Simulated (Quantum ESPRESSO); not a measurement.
# Phonon branches of Pb

Lead (Pb, space group Fm3̄m, No. 225); a = 5.049 Å. The plot shows phonons computed with PBE in Quantum ESPRESSO from force constants that density-functional perturbation theory gave on 4 × 4 × 4 wavevectors (a plane-wave cutoff of 844 eV and 12 × 12 × 12 k-points), at the computed lattice constants. The density of states is smoothed a little.

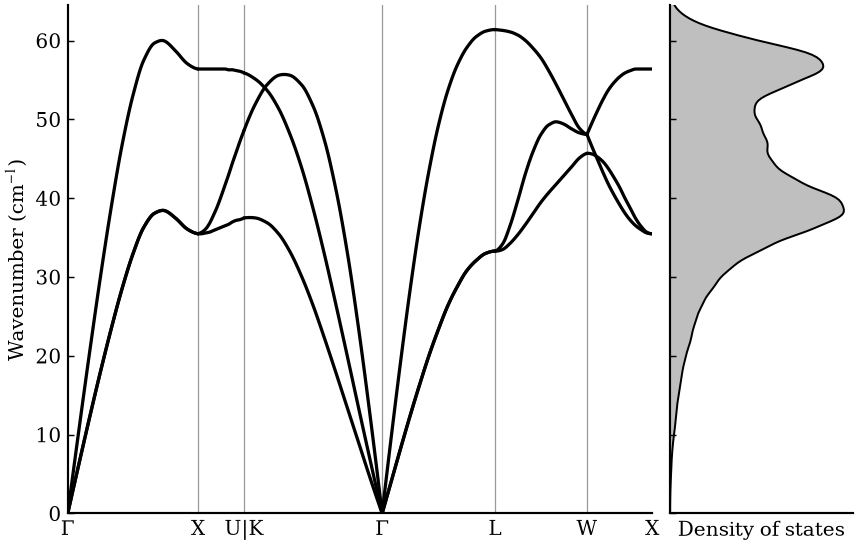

One atom in the primitive cell leaves just the three acoustic branches. The highest frequency on these lines is 61.4 cm⁻¹, at L. Half of the modes lie below 43.0 cm⁻¹. Along Γ–X, for example, the two lowest branches coincide: they are the transverse acoustic pair, which reaches 35.5 cm⁻¹ at X. With these modes the heat capacity at 300 K is 100 % of the Dulong–Petit value.

Measured cost of this study's runs, whether or not they are used above (PBE, Pb, 1 atom, k-mesh 12×12×12, cutoff 62 Ry, q-mesh 4×4×4), on shared hosts:

| program | run | hardware | wall time |
| --- | --- | --- | --- |
| Quantum ESPRESSO's ph.x | phonons by linear response | 4 MPI ranks of Arm Neoverse V2 | 35 min |
| Quantum ESPRESSO's matdyn.x | phonon dispersion | 1 thread of Arm Neoverse V2 | 0.51 s |

Each time is that of one step. Some steps read the files of earlier runs, which need not all be listed here.

[This study's Quantum ESPRESSO runs used version 7.5.]
